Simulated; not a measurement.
# CdSeO₃ seen along its three axes

CdSeO₃, orthorhombic, space group Pnma (No. 62); a = 6.276 Å, b = 8.076 Å and c = 5.308 Å. Cell and atoms were relaxed with PBEsol.

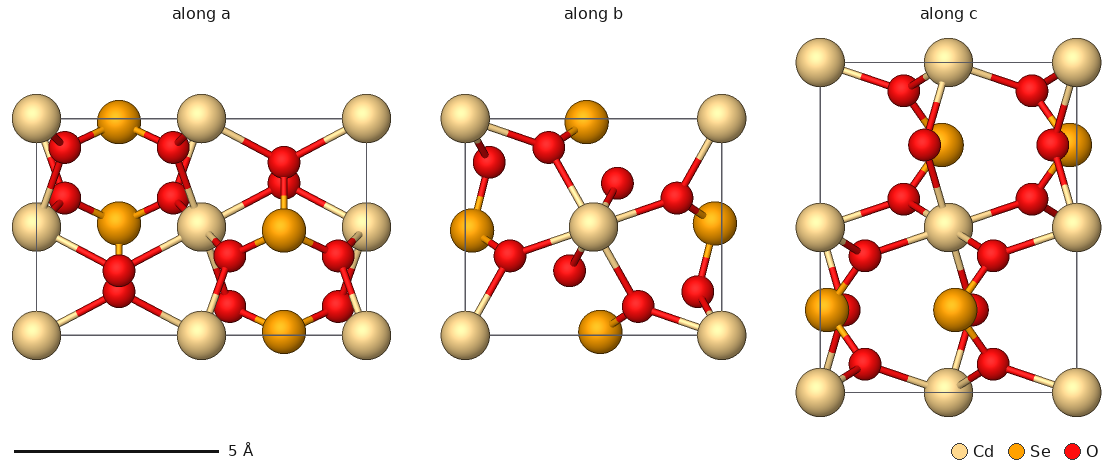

All three outlines are rectangles: b and c (8.08 by 5.31 Å) down a, a and c (6.28 by 5.31 Å) down b and a and b (6.28 by 8.08 Å) down c.

Atoms that lie behind one another merge in such a view: the 31 balls drawn show at 25 places down a, 17 places down b and 25 places down c.

The run says nothing on whether this crystal structure is the stable one.

Cost of the run (cell relaxation, PBEsol, CdSeO3, 20 atoms, k-mesh 4×4×5, cutoff 420 eV): 3.6 min of wall time on 4 threads of Arm Neoverse N1, shared host.
